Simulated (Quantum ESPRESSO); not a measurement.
# Mo: heat capacity C_V against temperature, fitted and tested on a withheld row

System: Mo, 1 Mo in the cell, space group Im-3m. Cell as run: a = 2.738, b = 2.738, c = 2.738 Å, angles 109.5, 109.5, 109.5°, 1 atoms. From the study “Mo (Im-3m): phonons and their coupling to the electrons”.

Method: DFT PBE, scalar-relativistic, plane waves, PseudoDojo norm-conserving pseudopotentials (Quantum ESPRESSO 7.5). Settings shared by all rows: cutoff 80 Ry, 16×16×16 k-mesh, Marzari-Vanderbilt occupations, smearing width 0.02 Ry, 4×4×4 q-mesh, acoustic sum rule “crystal”, DOS mesh 20×20×20. These are harmonic frequencies at zero temperature: anharmonic shifts and linewidths and thermal expansion are left out.

Harmonic thermodynamic functions per atom, summed over the density of states scaled to three modes an atom; melting is ignored.

Results; the value marked ? is withheld:

```csv
temperature (K),heat capacity C_V (J/mol-atom/K)
0,0.00
50,4.06
100,14.02
200,21.34
300,23.24
400,23.97
500,?
600,24.50
700,24.62
800,24.69
900,24.75
1000,24.78
```

**Question.** Choose a law, fit it, and give the withheld heat capacity C_V (temperature = 500 K).

**Law.** At high temperature the harmonic heat capacity approaches 3R as C_V = 3R (1 − Θ²/20T² + b/T⁴), a parabola in 1/T², with Θ the second-moment Debye temperature. Only rows above 0.85 × 3R are used. In symbols, C_V = c0 + c1 w + c2 w², w = 10⁴/T², with heat capacity C_V in J/mol-atom/K.

**Fit.** Least squares on 8 rows gives c0 = 24.9421, c1 = -16.0125 and c2 = 6.4131.

```csv
temperature (K),w,computed,fit,computed − fit
200,0.25,21.34,21.340,0.000
300,0.11111,23.24,23.242,-0.002
400,0.0625,23.97,23.966,0.004
600,0.027778,24.50,24.502,-0.002
700,0.020408,24.62,24.618,0.002
800,0.015625,24.69,24.693,-0.003
900,0.012346,24.75,24.745,0.005
1000,0.01,24.78,24.783,-0.003
```

The intercept, 24.94, stands against 3R = 24.94 J/(mol K). From the linear term, Θ = √(−20 × 10⁴ c1 / c0) = 358 K.

**Prediction.** At temperature = 500 K, w = 0.04, so the law predicts 24.312 J/mol-atom/K. The computed value is 24.31 J/mol-atom/K, within one unit of its last digit of the prediction. The row lies between fitted rows, so this is an interpolation. The miss is of the size of the rounding of the printed values.

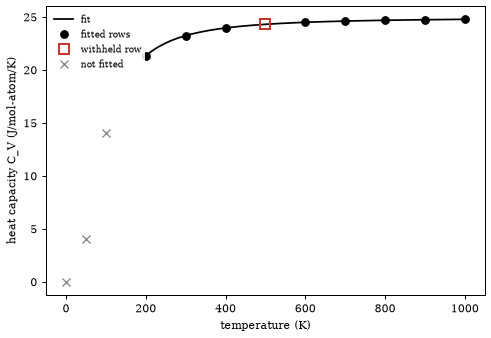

The rows, the fitted law and the withheld row.

Wall times in the study that this comes from, which may hold more runs than are used here (PBE, Mo, 1 atom, k-mesh 16×16×16, cutoff 80 Ry, q-mesh 4×4×4), on shared hosts:

| program | run | hardware | wall time |
| --- | --- | --- | --- |
| Quantum ESPRESSO's ph.x | phonons by linear response | 4 MPI ranks of Arm Neoverse V1 | 59 min |
| Quantum ESPRESSO's matdyn.x | phonon density of states, Eliashberg function | 1 thread of Arm Neoverse V1 | 46 s |

Each time is that of one step. Some steps read the files of earlier runs, which need not all be listed here.

[Host names and launcher messages were left out of these logs when they were recorded.]

[Logs are printed without paths, hosts, clocks, repeated set-up lines and the standing remarks that a program may print on its own settings, such as how far it seeks lower states.]

[Hosts, paths, dates, database ids (printed as entryN), source tags and the programs' standing remarks are cut or masked in the printed files.]
